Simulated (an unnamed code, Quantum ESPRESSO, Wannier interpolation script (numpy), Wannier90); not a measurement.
# Is AgCl topological?

Do the filled bands of AgCl carry a topological index?

Main program and level: unnamed code; PBE, plane waves, spinors with spin–orbit coupling.

The database entry behind the starting cell differs from later determinations by our own check (an axis about 1.4 % short against later determinations), so it need not match the best structure at ambient conditions.

## (1) Set-up

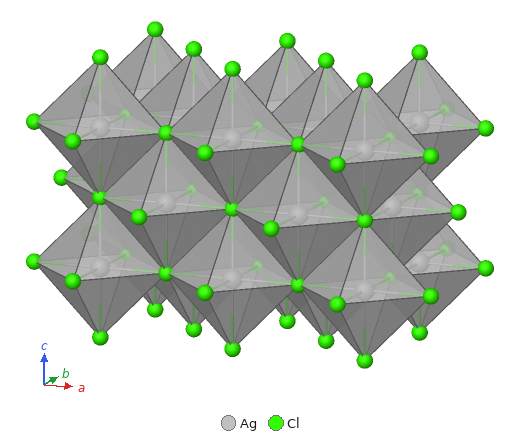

Start, viewed slightly off an axis; silver light grey, chlorine green. 2×1×1 cells are drawn. This picture shows the conventional cell, with its axes. Some periodic images of atoms are drawn too.

The cell is taken from the Crystallography Open Database. 

## (2) Self-consistent run, the unnamed code

Spin–orbit coupling can change the order of the bands, so the run uses two-component states.

Input file input.yaml:

```yaml
crystal:
  lattice:
    - [0.0, 2.735, 2.735]
    - [2.735, 0.0, 2.735]
    - [2.735, 2.735, 0.0]
  atoms:
    - { symbol: Ag, position: [0.0, 0.0, 0.0] }
    - { symbol: Cl, position: [0.5, 0.5, 0.5] }
kpoints:
  mp_grid: { grid: [7, 7, 7] }
  band_path:
    path:
      - [0.0, 0.0, 0.0]
      - [0.5, 0.0, 0.5]
      - [0.625, 0.25, 0.625]
      - [0.375, 0.375, 0.75]
      - [0.0, 0.0, 0.0]
      - [0.5, 0.5, 0.5]
    npoints: 15
scf:
  occupations: { method: fermi_dirac, width: 0.05 }
  n_extra_bands: 4
  max_iter: 120
hamiltonian:
  xc: pbe
  pseudopotentials: { kind: nc_fr }
magnetization:
  noncollinear: true
  spin_orbit: true
basis:
  ecutwfc: 890.0
output:
  write_bands: true
  eigenvalues: true
checkpoint:
  write: ck
```

The run is started by

```sh
$ dft run input.yaml --threads 2 --pin off --max-ram 6144MiB --backend cpu --events-out ev --progress --plain --runs-dir out
```

Numbers of over 12 decimals in the logs are rounded to 6 here.

Output:

```text
Warning: basis.ecutwfc = 890 eV is below the records' recommended 1115.666836 eV, and the density's cutoff is lower with it unless basis.ecutrho_ratio is high enough to keep the records' density cutoff: compare with a run at a higher cutoff
scf.n_extra_bands = 4 over 26 filled bands (N_el = 26.0): the run solves 30 bands
Engine: dft, aarch64-unknown-linux-gnu
Pseudopotentials: kind: nc_fr
[...]
--- Band table (eV; the first three rows and the last of 20) ---
  k-point 0: bands = [... 22 lower, 6.4869, 6.4869, 6.4869, 6.4869, 9.7760, 9.7760, 19.5138, 19.5138]
  k-point 1: bands = [... 22 lower, 7.3237, 7.3237, 7.3538, 7.3538, 10.6939, 10.6939, 17.9875, 17.9875]
  k-point 2: bands = [... 22 lower, 8.2077, 8.2077, 8.2488, 8.2488, 12.1976, 12.1976, 16.2807, 16.2807]
  k-point 19: bands = [... 22 lower, 7.1463, 7.1463, 7.7955, 7.7955, 13.0790, 13.0790, 16.0143, 16.0143]
[key lines of the parts left out:]
SCF converged after 7 iterations
Magnetization: |M| = 0.0000 μB,  M = (+0.0000, +0.0000, +0.0000) μB
Free energy (F): -4664.790597 eV
Fermi energy:    9.381881 eV
```

Run time: 14 s. Hardware: 2 threads of Arm Neoverse V2, shared host; peak memory 0.49 GiB; 27 s of CPU time.

Read from the output:

```
Fermi energy                      : 9.382 eV
gap, the smaller of mesh and path : 0.868 eV
```

The run, held to time reversal, converged; its Fermi energy lies at 9.38 eV on this program's zero.

The cutoff lies under the one recommended for these potentials, to save time; total energies need not be converged at it.

## (3) Topological invariants

The run restarts from the converged density, follows the filled states over planes of the zone, and reads parities where the symmetry of the state allows it.

input.yaml, the sections that differ from step 2:

```yaml
kpoints:
  mp_grid: { grid: [7, 7, 7] }
checkpoint:
  read: ck
output:
  topological_invariants: true
# crystal, scf, hamiltonian, magnetization, basis: as in step 2
```

Output:

```text
[...]
Crystal: 2 atoms, lattice volume = 40.917 Å³
Basis set: ecut = 890 eV, 2445 PW (Γ)
Bands: 30, of which v1, the nominal top of the filled ones, is band 26 counted from 1 (25 counted from 0)
Symmetry: 48 space group operations + 48 with time reversal
[...]
k-points: 20 of 343
[...]
Z2 = 0;(000), z4 = 0
  bands 26 and 27 are separated throughout the zone, as estimated from the states at the SCF's k-points
  smallest direct gap kept (no minimum is searched for): 3.0921 eV, known to 2.6e-3 eV, at k = (0.0462, 0.0967, 0.0462) in reciprocal vectors
  plane       ν
  k1 = 0      0
  k1 = 1/2    0
  k2 = 0      0
  k2 = 1/2    0
  k3 = 0      0
  k3 = 1/2    0
[key lines of the parts left out:]
Converged-ψ floor refinement (derivative, response, wavefunction or occupation consumer): ⟨swp⟩=5.7  Hψ=2682  notcnv=0
SCF converged after 3 iterations
Magnetization: |M| = 0.0000 μB,  M = (+0.0000, +0.0000, +0.0000) μB
Free energy (F): -4664.790597 eV
Fermi energy:    9.381887 eV
```

The job ended after 44 s (2 threads; peak memory 0.58 GiB).

Planes of the zone:

| normal | place | result |
| --- | --- | --- |
| b1 | centre | ν = 0 |
| b1 | face | ν = 0 |
| b2 | centre | ν = 0 |
| b2 | face | ν = 0 |
| b3 | centre | ν = 0 |
| b3 | face | ν = 0 |

Odd-parity filled bands at the time-reversal-invariant points:

| k | odd bands |
| --- | --- |
| (0.0, 0.0, 0.0) | 12 |
| (0.0, 0.0, 0.5) | 8 |
| (0.0, 0.5, 0.0) | 8 |
| (0.0, 0.5, 0.5) | 12 |
| (0.5, 0.0, 0.0) | 8 |
| (0.5, 0.0, 0.5) | 12 |
| (0.5, 0.5, 0.0) | 12 |
| (0.5, 0.5, 0.5) | 8 |

These indices vanish; phases protected by mirrors or rotations are not tested by them.

## (4) Summary of results

- direct gap between filled and empty bands: open
- Z₂ indices: 0;(000)
- Z₄ index from parities: 0

**Reading.** These indices vanish; phases protected by mirrors or rotations are not tested by them.

[Logs and program files are shortened in this print: banners, set-up blocks, solver, clock and traceback lines can be left out without a mark of their own.]

[Logs are printed without paths, hosts, clocks, repeated set-up lines and the standing remarks that a program may print on its own settings, such as how far it seeks lower states.]

[Hosts, paths, dates, database ids (printed as entryN), source tags and the programs' standing remarks are cut or masked in the printed files.]

[Where a cell is said to come from a database of computed structures, the database is the Materials Project.]

[Lattice constants of own cells that a recipe calls measured were typed without a cited source.]

[This study's Quantum ESPRESSO runs used version 7.5.]
